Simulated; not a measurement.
# Phonons of ScC (Fm-3m) against volume, part 2 of 2

Aim: how the phonons of ScC (Fm-3m) shift with volume, and the thermal expansion that follows.

DFT PBEsol, scalar-relativistic, plane waves, PAW; PAW set soft_1.

So far, highest frequency on the path or at a solved wavevector (cm⁻¹): step 2 (the dispersion) 491; step 4 (phonons at the other volume, volume ratio 0.97) 506.

## Step 5: Relaxing at another volume, volume ratio 1.03

The volume is scaled by 1.03 and held; symmetry leaves nothing to relax, so this is a single point. The modes can then be followed against volume.

The input, input.yaml:

```yaml
crystal:
  lattice:
    - [0.0, 2.3394970385, 2.3394970385]
    - [2.3394970385, 0.0, 2.3394970385]
    - [2.3394970385, 2.3394970385, 0.0]
  atoms:
    - { symbol: Sc, position: [0.0, 0.0, 0.0] }
    - { symbol: C, position: [0.5, 0.5, 0.5] }
kpoints:
  mp_grid: { grid: [16, 16, 16] }
hamiltonian:
  xc: pbesol
  pseudopotentials: { kind: paw, paw: { folder: soft_1 }, xc_functional: pbe }
scf:
  occupations: { method: methfessel_paxton, width: 0.2 }
output:
  forces: true
  stress: true
  eigenvalues: true
```

Started as:

```console
> dft run input.yaml --threads 4 --pin off --max-ram 10240MiB --backend cpu --events-out ev --progress --plain --runs-dir out
```

Numbers of over 12 decimals in the logs are rounded to 6 here.

What it wrote:

```text
[...]
Crystal: 2 atoms, lattice volume = 25.609 Å³
Basis set: ecut = 420 eV, 531 PW (Γ), exchange–correlation on 48×48×48 points (8 copies of the dense FFT grid, shifted against one another)
Bands: 12, of which v1, the nominal top of the filled ones, is band 8 counted from 1 (7 counted from 0)
Symmetry: 48 space group operations
[...]
k-points: 145 of 4096
[...]
--- Band table (eV; the first three rows and the last of 145) ---
  k-point 0: bands = [... 4 lower, -0.0626, 12.3454, 12.3454, 12.3454, 13.2471, 13.2471, 13.2471, 14.3472]
  k-point 1: bands = [... 4 lower, 0.0098, 11.8721, 12.0058, 12.0058, 13.3691, 13.3691, 13.5204, 14.6870]
  k-point 2: bands = [... 4 lower, 0.2216, 10.9972, 11.3907, 11.3907, 13.5949, 13.5949, 13.8716, 15.4332]
  k-point 144: bands = [... 4 lower, 2.1312, 8.8258, 8.8258, 9.1805, 14.7435, 14.7435, 16.1188, 17.0224]
[key lines of the parts left out:]
SCF converged after 6 iterations
Free energy (F): -2358.439121 eV
Fermi energy:    10.189902 eV
P = ⅓ Tr σ = -4.5709 GPa (-45.709 kbar)
```

Run time: 0.77 s. Hardware: 4 threads of Arm Neoverse V1, shared host; peak memory 0.34 GiB.

Numbers from this step:

```
pressure        : -4.571 GPa
volume per atom : 12.80 Å³
```

The run ends at a pressure of -4.57 GPa.

## Step 6: Phonons at the other volume, volume ratio 1.03

The phonons are repeated at this volume on the same k and q meshes.

Changes to input.yaml since step 5:

```diff
@@ -16,4 +16,11 @@
 output:
-  forces: true
-  stress: true
   eigenvalues: true
+phonons:
+  method: dfpt
+  qmesh: [4, 4, 4]
+  temperatures: { t_max: 1000, t_step: 50 }
+  qpath:
+    path:
+      - [[0.0, 0.0, 0.0], [0.5, 0.0, 0.5], [0.625, 0.25, 0.625]]
+      - [[0.375, 0.375, 0.75], [0.0, 0.0, 0.0], [0.5, 0.5, 0.5], [0.5, 0.25, 0.75], [0.5, 0.0, 0.5]]
+    npoints: 10
```

What it wrote:

```text
[...]
Crystal: 2 atoms, lattice volume = 25.609 Å³
Basis set: ecut = 420 eV, 531 PW (Γ), exchange–correlation on 48×48×48 points (8 copies of the dense FFT grid, shifted against one another)
Bands: 12, of which v1, the nominal top of the filled ones, is band 8 counted from 1 (7 counted from 0)
Symmetry: 48 space group operations
k-points: 145 of 4096
[...]
k-point 144: bands = [... 4 lower, 2.1313, 8.8258, 8.8258, 9.1805, 14.7435, 14.7435, 16.1187, 17.0224]
[...]
ASR residual: 5.161e-6 → 0.000e0 eV/Å²; symmetrization residual: 2.808e-7 eV/Å²
  ASR residual per site (eV/Å²): 5.16e-6 3.48e-6
  Γ frequencies (cm⁻¹): 0.00 0.00 0.00 424.34 424.34 424.34
--- Phonons (arbitrary-q DFPT): 8 irreducible q on the 4×4×4 mesh ---
[...]
interpolated dispersion: 62 rows × 6 modes
[...]
[key lines of the parts left out:]
SCF converged after 8 iterations
Free energy (F): -2358.439121 eV
Fermi energy:    10.189928 eV
```

The job ended after 4.1 min (4 threads; peak memory 3 GiB).

This step gave:

- sum-rule residual before enforcement: 5.16e-6 eV/Å²
- highest frequency on the path or at a solved wavevector: 476 cm⁻¹
- mean frequency: 314.3 cm⁻¹
- Debye temperature (second moment): 610 K
- logarithmic mean frequency: 297.3 cm⁻¹
- highest optical mode at the zone centre (no LO-TO term): 424.3 cm⁻¹
- lowest optical zone-centre mode: 424.3 cm⁻¹
- lowest mode on the q mesh (acoustic modes at Γ apart): 144.9 cm⁻¹
- zero-point energy per atom: 58.46 meV
- heat capacity at 300 K: 20.51 J/(mol atoms K)
- vibrational entropy at 300 K: 18.49 J/(mol atoms K)

The highest optical mode at the zone centre (no LO-TO term) is 424.3 cm⁻¹, -21.3 cm⁻¹ against the base run.

## Step 7: Grüneisen parameters

The Grüneisen parameter of a mode is minus the logarithmic change of its frequency with volume, −d ln ω / d ln V; weighted by heat capacity it gives the expansion.

This step gave:

```yaml
bulk_modulus: 164.5 GPa
```

Phonon branches along the path, in cm⁻¹:

```
    point  branch 1  branch 2  branch 3  branch 4  branch 5  branch 6
        Γ         0         0         0       446       446       446
        X       219       219       340       427       427       481
        U       229       265       313       390       399       464
jump to K       229       265       313       390       399       464
        Γ         0         0         0       446       446       446
        L       242       242       291       375       375       491
        W       242       282       282       330       441       441
        X       219       219       340       427       427       481
```

The same for volume x 0.97:

```
point  branch 1  branch 2  branch 3  branch 4  branch 5  branch 6
    Γ         0         0         0       468       468       468
    X       218       218       350       451       451       503
    U       233       272       320       412       418       488
    K       233       272       320       412       418       488
    Γ         0         0         0       468       468       468
    L       257       257       308       394       394       506
    W       256       285       285       342       466       466
    X       218       218       350       451       451       503
```

The same for volume x 1.03:

```
point  branch 1  branch 2  branch 3  branch 4  branch 5  branch 6
    Γ         0         0         0       424       424       424
    X       219       219       327       404       404       462
    U       225       257       305       368       380       441
    K       225       257       305       368       380       441
    Γ         0         0         0       424       424       424
    L       227       227       275       356       356       476
    W       228       277       277       317       417       417
    X       219       219       327       404       404       462
```

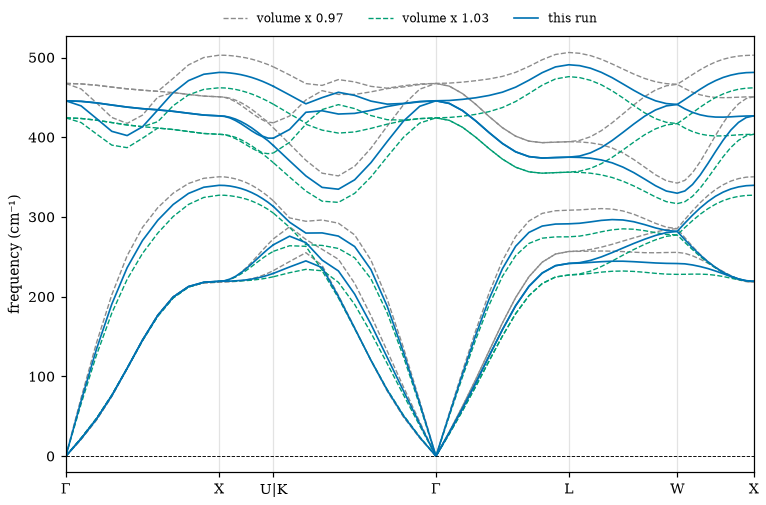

Phonon branches along the path; dashed: volume x 0.97 and volume x 1.03.

Mode Grueneisen parameter -dln(w)/dln(V), modes matched by rank; at Γ the acoustic branches take the value of a neighbouring point of the path. Mode grüneisen parameters along the path, in :

```
    point  branch 1  branch 2  branch 3  branch 4  branch 5  branch 6
        Γ     -1.14     -1.14      1.82      1.62      1.62      1.62
        X     -0.08     -0.08      1.14      1.83      1.83      1.41
        U      0.56      0.98      0.82      1.87      1.58      1.68
jump to K      0.56      0.98      0.82      1.87      1.58      1.68
        Γ     -1.13      1.97      1.38      1.62      1.62      1.62
        L      2.03      2.03      1.91      1.70      1.70      1.03
        W      1.90      0.47      0.47      1.30      1.86      1.86
        X     -0.08     -0.08      1.14      1.83      1.83      1.41
```

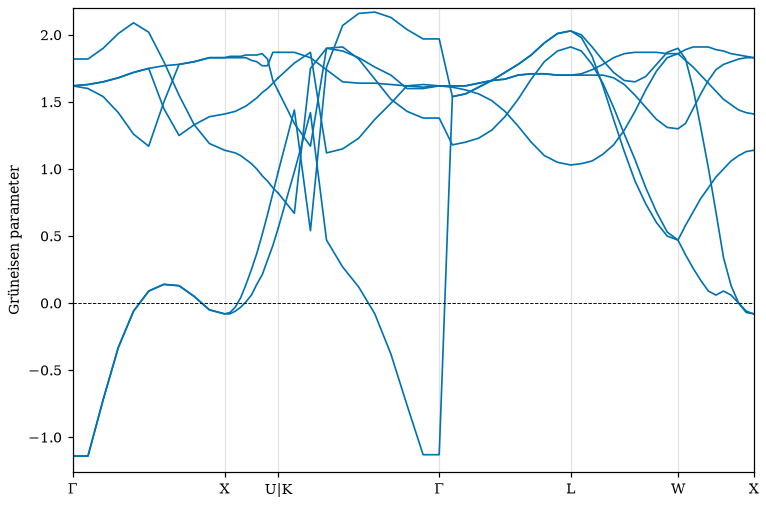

Mode grüneisen parameters along the path.

(dS/dlnV)/C_V. Thermodynamic Grueneisen parameter against temperature:

```
temperature (K)  thermodynamic Grueneisen parameter
             50                               0.931
            100                                1.20
            150                                1.29
            200                                1.33
            250                                1.35
            300                                1.36
            350                                1.37
            400                                1.37
            450                                1.38
            500                                1.38
            550                                1.38
            600                                1.38
            650                                1.38
            700                                1.38
            750                                1.38
            800                                1.38
            850                                1.38
            900                                1.38
            950                                1.38
           1000                                1.38
```

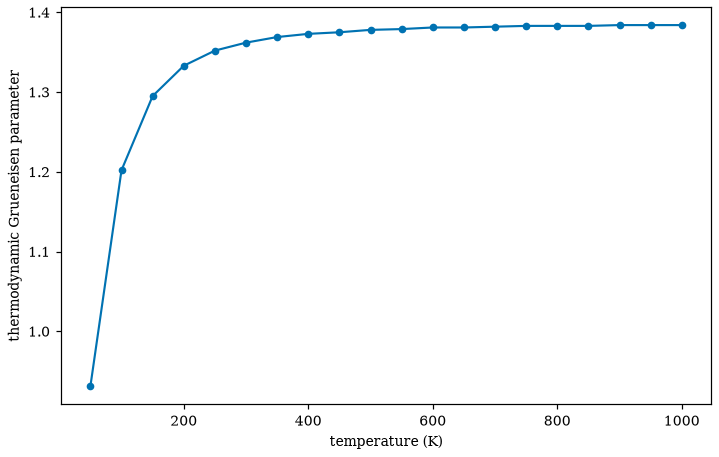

Thermodynamic Grueneisen parameter, plotted against temperature.

Gamma C_V/(B V) at the static volume. The volume expansion by temperature:

```
temperature (K)  volume expansion (1e-6/K)
             50                        0.8
            100                       6.21
            150                       12.6
            200                       17.2
            250                       20.3
            300                       22.3
            350                       23.6
            400                       24.6
            450                       25.3
            500                       25.8
            550                       26.1
            600                       26.4
            650                       26.7
            700                       26.9
            750                       27.0
            800                       27.1
            850                       27.2
            900                       27.3
            950                       27.4
           1000                       27.5
```

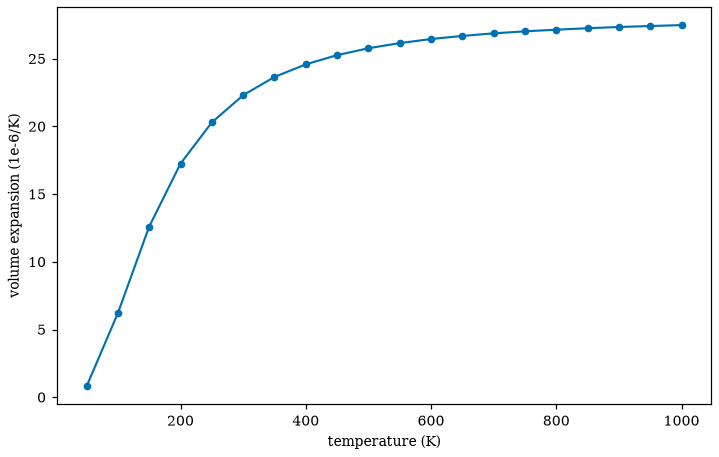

Volume expansion against temperature.

## Step 8: What came out

* bulk modulus: 164 GPa
* thermodynamic Grüneisen parameter at 300 K: 1.362
* volume expansion at 300 K, estimated: 22.3 × 10⁻⁶ K⁻¹

By this estimate the volume grows by 22.3 × 10⁻⁶ per kelvin at 300 K. The highest optical mode at Γ goes from 467 to 424 cm⁻¹ as the cell grows, a Grüneisen parameter of 1.61. Mode parameters on the path run from -1.1 to 2.2, with a median of 1.6. Modes with negative values stiffen as the cell grows and pull against the expansion. Branches are matched by rank, so values near crossings are rough. The expansion is the Grüneisen estimate at the static volume, with the static bulk modulus. With no gap, or one that is small against the smearing, the frequencies hang on the k mesh and the smearing, most of all near Kohn anomalies. The phonon runs are without spin polarisation, although the cell has an odd electron count. The PAW files were made for PBE and serve the other functionals too.

[Logs are printed without paths, hosts, clocks, repeated set-up lines and the standing remarks that a program may print on its own settings, such as how far it seeks lower states.]

[Hosts, paths, dates, database ids (printed as entryN), source tags and the programs' standing remarks are cut or masked in the printed files.]
